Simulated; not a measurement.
# The substitutional impurity Ru_Mg in MgO (Fm-3m) at charge +2, part 2 of 2

One charge state (+2) of a substitutional impurity in MgO (Fm-3m), run in a cell of 54 host atoms with 1 Mg taken out and 1 Ru put in.

Plane-wave PAW DFT, r2SCAN; relaxation and single points of a defect supercell at fixed charge in a uniform background.

So far: The structure; Geometry, r2SCAN.

### Step 2. Geometry, r2SCAN (continued)

Level of this step: plane-wave PAW DFT, r2SCAN; relaxation of all atoms of a defect supercell at fixed charge in a uniform background; PAW set soft_1.

The steps of the relaxation:

| step | energy less that of the first step (eV) | largest force component (eV/Å) |
| --- | --- | --- |
| 1 | 0.0000 | 2.7306 |
| 2 | -1.5480 | 1.2737 |
| 3 | -1.9305 | 0.3513 |
| 4 | -1.9832 | 0.2348 |
| 5 | -1.9953 | 0.1162 |
| 6 | -2.0028 | 0.0333 |
| 7 | -2.0032 | 0.0131 |
| 8 | -2.0032 | 0.0036 |

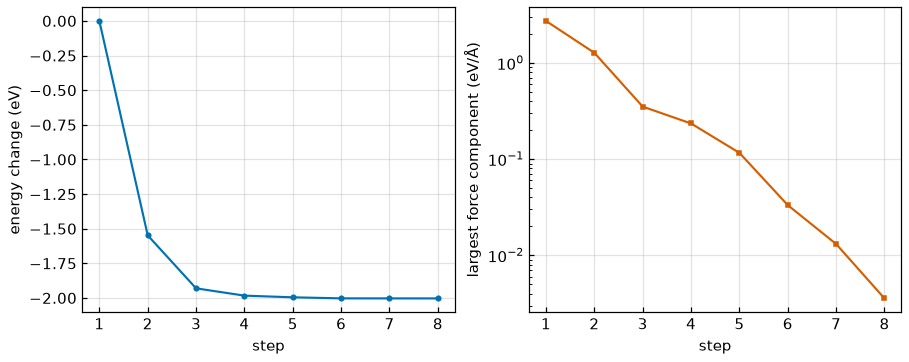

Energy and largest force along the relaxation.

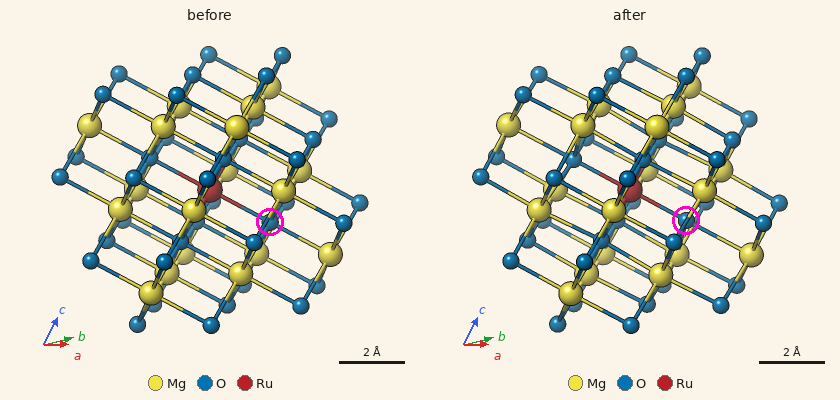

Before and after: the atoms that start within 5 Å of the centre. O50, which moves most, is ringed if it is among them.

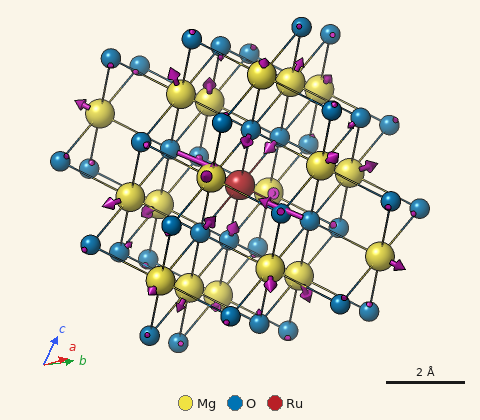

Displacements in the relaxation from the typed sites near the centre, exaggerated, the mean shift taken out; the longest in the cell stands for 0.13 Å.

The atoms that moved most (Å, from the sites as typed, ahead of the random displacement, the mean shift of all atoms taken out):

| atom | dx | dy | dz | length |
| --- | --- | --- | --- | --- |
| O50 | -0.006 | -0.006 | -0.125 | 0.125 |
| O28 | 0.006 | 0.006 | 0.125 | 0.125 |
| Mg47 | 0.000 | 0.047 | -0.027 | 0.055 |
| Mg35 | 0.047 | 0.000 | -0.027 | 0.055 |
| Mg37 | 0.000 | -0.047 | 0.028 | 0.055 |
| Mg13 | -0.047 | 0.000 | 0.027 | 0.054 |
| Mg39 | 0.047 | 0.000 | 0.027 | 0.054 |
| Mg33 | 0.000 | -0.047 | -0.027 | 0.054 |

The largest force component ends at 0.0036 eV/Å, within the tolerance of 0.02 eV/Å. The energy fell by 2.00 eV, counted from the randomly displaced start.

Neighbours of Ru51 at the end:

| atom | distance (Å) |
| --- | --- |
| O50 | 1.979 |
| O28 | 1.979 |
| O34 | 2.054 |
| O44 | 2.054 |
| O46 | 2.055 |
| O32 | 2.055 |
| Mg49 | 3.015 |
| Mg53 | 3.015 |
| Mg9 | 3.016 |
| Mg21 | 3.016 |
| Mg15 | 3.027 |
| Mg45 | 3.027 |
| Mg33 | 3.027 |
| Mg39 | 3.027 |
| Mg13 | 3.028 |
| Mg47 | 3.028 |

### Step 3. Single point on the relaxed structure

The relaxed structure is kept and the sampling changed to a 2×2×2 shifted mesh. This run also reports how far each state near the gap is spread, and the spin density at the nuclei.

The sampling is now a 2×2×2 shifted mesh.

The input, qp2_M2.point/input.yaml:

```yaml
crystal:
  checkpoint: "../qp2_M2.relax.run"
  host: checkpoint
total_charge: 2
basis:
  ecutwfc: 500
  xc_grid: 2
hamiltonian:
  xc: r2scan
  pseudopotentials: { kind: paw, paw: { folder: soft_1 } }
kpoints:
  mp_grid: { grid: [2, 2, 2], shift: [0.5, 0.5, 0.5] }
magnetization:
  spin_polarized: true
  initial_magnetization: 2
  spin_locking: { lock_magnetization: hard }
scf:
  occupations: { method: fermi_dirac, width: 0.01 }
  max_iter: 80
output:
  forces: true
  eigenvalues: true
  charged_corrections:
    epsilon: 3.24
    static_epsilon: 10.37
    defect_position: [0.666667, 0.666667, 0.333333]
  eigenstates: { localisation: true }
  populations: true
  efg: {}
checkpoint:
  read: "../qp2_M2.relax.run"
  write: "../qp2_M2.point.run"
  compress: false
  write_wavefunctions: false
  write_every: 100000
```

Run with:

```bash
$ dft run input.yaml --threads 4 --pin off --max-ram 15073MiB --backend cpu --events-out ev --progress --plain --runs-dir out
```

Numbers of over 12 decimals in the logs are rounded to 6 here.

The log of the run:

```text
[...]
crystal.checkpoint: the structure is that of <dir>, a `relax` run, at its step 8: its result, under r2scan at a charge of 2 e; 54 atoms read, 1 with a starting moment; crystal.structure_sha256 for this input is
Ru: output.efg is read without spin–orbit coupling, which moves field gradients at and beside such atoms by some per cent and up to a factor of two; PAW files take it under magnetization.noncollinear and magnetization.spin_orbit
[...]
Crystal: 54 atoms, lattice volume = 502.776 Å³
Basis set: ecut = 500 eV, 12675 PW (Γ), exchange–correlation on 144×144×144 points (8 copies of the dense FFT grid, shifted against one another)
Bands: 273, of which v1, the nominal top of the filled ones, is band 218 counted from 1 (217 counted from 0)
Symmetry: 1 space group operations
[...]
k-points: 4 of 8 (time reversal used)
[...]
Stability of the state it starts from, as read at its close in the collinear treatment: not read, because the mixer in use, unlike msr1, does not test its closes by its own steps (another_mixer); its run was given moments
Starting moments: Σ|m| = 2 μB on 1 of 54 sites; this step starts from the density that it was given
[...]
SCF iter  14: F=-71434.105446 eV  HF=-71434.105446 eV  |F-HF|=2.56e-9  |Δ(HF+E_count)|=   6.97e-8  Δρ=1.24e-6 (↑5.23e-7 ↓1.24e-6)  dr2=4.63e-9  dr2_τ=2.22e-10  dr2_m=1.70e-9  M=2.000 μB ∫|m|=2.162 μB  ethr=3.83e-12  ⟨swp⟩=5.0  Hψ=8351  notcnv=0
SCF 1 converged in 14 iterations: F = -71434.105446 eV  dr2 = 4.63e-9
[...]
this state was not tested for a lower state beside it, because the mixer in use, unlike msr1, does not test its closes by its own steps (another_mixer; see scf.mixing.algorithm and scf.lower_state_search)
SCF converged after 14 iterations
Magnetization: 2.0000 μB (219.0000 up, 217.0000 down)
Absolute magnetization: 2.1678 μB (∫|ρ↑−ρ↓|, with the PAW one-centre terms)
[...]
Per-site moments (μB) at R_I (Å): [(-0.000173087, 0.849129), (-0.000534467, 0.858870), (1.3802086295688442e-5, 0.868756), [... 51 left out ...]
Free energy (F): -71434.105446 eV
[...]
Internal energy: -71434.105446 eV  (E = F + TS)
E sigma→0 (E₀):  -71434.105446 eV
Fermi energy:    9.706908 (↑ 10.370714, ↓ 9.706908) eV
[...]
--- Forces (eV/Å), atoms counted from 1 ---
  atom   1  Mg    -0.00360752    -0.00266522    -0.01372449
  atom   2  O     -0.00001823     0.00001211    -0.00007473
  [... 6 atoms left out ...]
  atom   9  Mg    -0.00381705     0.00261810    -0.00052974
  [... 18 atoms left out ...]
  atom  28  O     -0.05441709    -0.05515835    -0.04097782
  [... 3 atoms left out ...]
  atom  32  O     -0.03521093    -0.02832845    -0.04371996
  [... 1 atom left out ...]
  atom  34  O      0.03308335     0.03570091     0.04392994
  [... 9 atoms left out ...]
  atom  44  O     -0.03209585    -0.03473713    -0.04314297
  [... 1 atom left out ...]
  atom  46  O      0.03530014     0.03000529     0.04466337
  [... 2 atoms left out ...]
  atom  49  Mg     0.00612327     0.00482098     0.01010835
  atom  50  O      0.05520719     0.05568087     0.04438532
  atom  51  Ru     0.00095138    -0.00212215    -0.00351763
  [... 1 atom left out ...]
  atom  53  Mg    -0.00437601    -0.00719718    -0.01177173
  [... 1 atom left out ...]
  max |Σ_I F_I| component: 8.28e-3 eV/Å
--- PAW observables at the nuclei: V_zz in 10²¹ V/m², potentials from the cell's mean, atoms counted from 1 ---
  [... 16 lines on atoms farther from the defect left out ...]
  atom   9  Mg V_zz =    -0.377143   η = 0.0226   by run symmetry: allowed
            electrostatic potential = -1106.163438 V   contact ρ = 7811.455490 e/Å³   contact ρ_s (e/Å³): all electrons -0.005289, valence -0.005195
  [... 36 lines on atoms farther from the defect left out ...]
  atom  28  O  V_zz =    +5.710131   η = 0.0004   by run symmetry: allowed
[...]
atom  32  O  V_zz =    +7.245046   η = 0.4345   by run symmetry: allowed
[...]
atom  34  O  V_zz =    +7.245160   η = 0.4350   by run symmetry: allowed
[...]
atom  44  O  V_zz =    +7.243597   η = 0.4349   by run symmetry: allowed
[...]
atom  46  O  V_zz =    +7.246408   η = 0.4345   by run symmetry: allowed
[...]
atom  49  Mg V_zz =    -0.453454   η = 0.0399   by run symmetry: allowed
[...]
atom  50  O  V_zz =    +5.710931   η = 0.0004   by run symmetry: allowed
[...]
atom  51  Ru V_zz =   +17.069245   η = 0.0121   by run symmetry: allowed
[...]
atom  53  Mg V_zz =    -0.453426   η = 0.0396   by run symmetry: allowed
[...]
--- Charged-cell corrections in eV (Makov–Payne, q = +2.000 e, ε = 3.240 of the electrons, 10.370 with the ions) ---
[...]
E_corr1          = +3.228629  (monopole, q²α_M/2εL)
  F Makov-Payne    = n/a  (the rows are of the electrons' constant alone; dft place-levels tells what screens the charge)
[...]
--- Band table (eV; the first three rows and the last of 8) ---
[...]
[... further k-points left out ...]
--- Löwdin populations: 54 sites ---
  site symbol       q [e]    m [muB]
     0     Mg      8.4265    -0.0005
     1      O      7.4133    -0.0005
  [... 6 atoms left out ...]
     8     Mg      8.4280    -0.0002
  [... 18 atoms left out ...]
    27      O      7.1263     0.1387
  [... 3 atoms left out ...]
    31      O      7.1920     0.0372
  [... 1 atom left out ...]
    33      O      7.1919     0.0373
  [... 9 atoms left out ...]
    43      O      7.1920     0.0372
  [... 1 atom left out ...]
    45      O      7.1920     0.0372
  [... 2 atoms left out ...]
    48     Mg      8.4281    -0.0002
    49      O      7.1261     0.1388
    50     Ru     14.6553     1.5081
  [... 1 atom left out ...]
    52     Mg      8.4281    -0.0002
  [... 1 atom left out ...]
  spilling = 0.008062 (of n_electrons = 436.000000)
```

The job ended after 3.2 min (4 threads of Arm Neoverse V2, shared host; peak memory 4 GiB; 12 min of CPU time).

Reading the cycles: dr2 is the Hartree energy of the density residual (eV), the measure of convergence; HF is the Harris–Foulkes estimate of the energy, which meets the free energy F at convergence.

Under r2SCAN at a 2×2×2 shifted mesh the largest force component on this structure is 0.06 eV/Å.

From eigenstates.tsv, first k-point; energies on the run's zero. The participation number counts the atoms that a state is spread over, of 54; bands count from 0.

| spin | band | energy (eV) | occupation | participation | largest share on | share |
| --- | --- | --- | --- | --- | --- | --- |
| down | 211 | 7.641 | 1.00 | 24.5 | O2 | 0.06 |
| down | 212 | 7.727 | 1.00 | 22.7 | O24 | 0.06 |
| down | 213 | 7.744 | 1.00 | 20.8 | O2 | 0.09 |
| down | 214 | 8.006 | 1.00 | 25.5 | O36 | 0.06 |
| down | 215 | 8.012 | 1.00 | 25.5 | O2 | 0.05 |
| down | 216 | 9.318 | 1.00 | 2.5 | Ru51 | 0.62 |
| down | 217 | 10.047 | 0.00 | 2.2 | Ru51 | 0.67 |
| down | 218 | 10.056 | 0.00 | 2.2 | Ru51 | 0.66 |
| down | 219 | 12.637 | 0.00 | 3.0 | Ru51 | 0.55 |
| down | 220 | 12.773 | 0.00 | 2.7 | Ru51 | 0.59 |
| down | 221 | 14.209 | 0.00 | 53.6 | O28 | 0.02 |
| up | 213 | 7.730 | 1.00 | 19.5 | O2 | 0.09 |
| up | 214 | 7.989 | 1.00 | 26.3 | O36 | 0.06 |
| up | 215 | 7.995 | 1.00 | 25.9 | O2 | 0.06 |
| up | 216 | 8.152 | 1.00 | 5.4 | Ru51 | 0.40 |
| up | 217 | 8.208 | 1.00 | 6.2 | Ru51 | 0.36 |
| up | 218 | 8.733 | 1.00 | 3.2 | Ru51 | 0.54 |
| up | 219 | 12.043 | 0.00 | 3.0 | Ru51 | 0.55 |
| up | 220 | 12.294 | 0.00 | 3.1 | Ru51 | 0.54 |
| up | 221 | 14.168 | 0.00 | 53.5 | O28 | 0.02 |
| up | 222 | 16.115 | 0.00 | 52.9 | O28 | 0.03 |
| up | 223 | 16.821 | 0.00 | 45.6 | O28 | 0.05 |

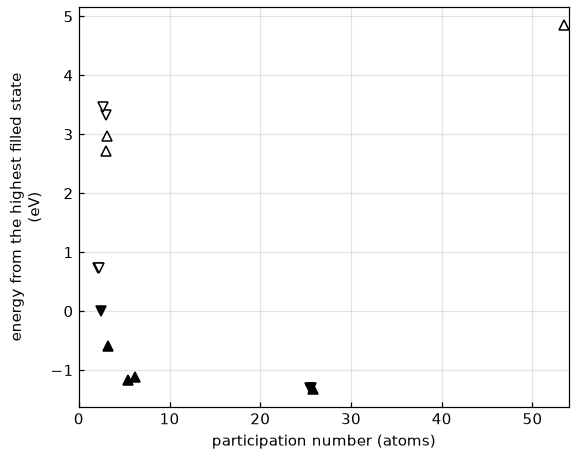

States next to the filling edge at the first k-point: energy against spread. Filled marks are occupied, open marks empty; triangles up and down are the spins.

Under r2SCAN at the first k-point of a 2×2×2 shifted mesh, the highest filled state is spin down, spread over 2 of 54 atoms, and the lowest empty one, 0.73 eV above it, is spin down, spread over 2 of 54 atoms.

Valence electrons by atom (Löwdin), nearest atoms first, with the excess over far atoms of the same element, which can also hold differences between inequivalent host sites (the log counts sites from 0):

| atom | distance from the centre (Å) | electrons | excess |
| --- | --- | --- | --- |
| Ru51 | 0.00 | 14.655 | - |
| O28 | 1.98 | 7.126 | -0.288 |
| O50 | 1.98 | 7.126 | -0.288 |
| O44 | 2.05 | 7.192 | -0.222 |
| O46 | 2.05 | 7.192 | -0.222 |
| O32 | 2.06 | 7.192 | -0.222 |
| O34 | 2.06 | 7.192 | -0.222 |
| Mg9 | 3.01 | 8.428 | -0.002 |

The largest moments in the atoms' spheres: Ru51 1.16, O50 0.12, O28 0.12, O34 0.03, O44 0.03, O46 0.03 μB.

Contact couplings A = (2/3) μ0 ge μB gN μN ρs / (2S h), for each element's most abundant magnetic isotope:

| atom | isotope | distance from the centre (Å) | contact spin density (e/Å³) | A (MHz) |
| --- | --- | --- | --- | --- |
| Ru51 | 101Ru | 0.00 | -4.73 | 80.7 |
| O50 | 17O | 1.98 | 0.183 | -8.2 |
| O28 | 17O | 1.98 | 0.183 | -8.2 |
| O44 | 17O | 2.05 | 0.0648 | -2.9 |
| O34 | 17O | 2.06 | 0.0648 | -2.9 |
| O46 | 17O | 2.05 | 0.0648 | -2.9 |
| O32 | 17O | 2.06 | 0.0647 | -2.9 |
| Mg13 | 25Mg | 3.03 | 0.0550 | -1.1 |
| Mg35 | 25Mg | 3.03 | 0.0550 | -1.1 |
| Mg37 | 25Mg | 3.03 | 0.0550 | -1.1 |

From the caveats of place-levels on the r2SCAN run of this state at a 2×2×2 shifted mesh, each cut to its opening words:

- charge +2 (2 μB): it parts from the run that its charge is read beside by 2 carriers, of which the mean alone is read, by its potential at epsilon 3.24, taken for that of held [...]
- charge +2 (2 μB): its alignment with the host at atomic sites is doubtful: the cell is too small to show whether the defect's potential has decayed: take a larger one
- charge +2 (2 μB): flagged: stability check not made

### Step 4. What came out

```yaml
charge: +2
total_moment: 2.00 μB, locked in the input
energy_gained_in_the_first_finished_relaxation_of_this_state_as_set_up: 2.00 eV, from the randomly displaced start
largest_displacement_from_the_ideal_sites: 0.13 Å
neighbours_of_ru51: O 1.98, O 1.98, O 2.05, O 2.05, O 2.05, O 2.05 Å
correction_by_place_levels_image_charge_and_alignment_r2scan: 1.77 eV
move_of_ru51_off_its_site: 0.00 Å
highest_filled_state_at_the_first_k_point: spin down, spread over 2 of 54 atoms
lowest_empty_state_at_the_first_k_point: 0.73 eV above it, spin down, spread over 2 of 54 atoms
largest_moment_in_an_atom_s_sphere: 1.16 μB on Ru51
largest_contact_hyperfine_coupling: 81 MHz (101Ru, Ru51)
```

**Reading.** At charge +2 the cell relaxes by 2.00 eV from its start (a figure that depends in part on that start) in its first finished relaxation; after the last one (r2SCAN) atoms stand up to 0.13 Å from the ideal sites; at the first k-point the highest filled state is spread over 2 of 54 atoms and the lowest empty one lies 0.73 eV above it. place-levels (r2SCAN) holds charge +2 at 2 μB (lowest), 0 μB (0.86 eV over the lowest) and 4 μB (1.48 eV over the lowest), and puts (+2/+1) at 1.13 eV above the valence top, with a gap of 5.68 eV. The energy fell by 2.003 eV from the randomly displaced start; against the sites as typed, O50 ends farthest off, by 0.13 Å, once the mean shift is taken out. Against a neutral run at the same places, place-levels reads the difference in charge as narrow (0.93 Å where it is widest against the cell, wide from 1.26 Å); the carrier so read can be that of either run. Keep in mind: the images are only 8.9 Å apart; r2SCAN makes the gap too small and tends to spread out bound carriers; spin–orbit coupling, which can matter with heavy atoms, is left out.

[Logs are printed without paths, hosts, clocks, repeated set-up lines and the standing remarks that a program may print on its own settings, such as how far it seeks lower states.]

[Hosts, paths, dates, database ids (printed as entryN), source tags and the programs' standing remarks are cut or masked in the printed files.]

[A defect's name tells the site on which it was built; relaxed atoms can leave that site.]

[For some hosts the program warned that the k-mesh of the response run may be too coarse for force constants and the static dielectric constant; such warnings are not shown here.]
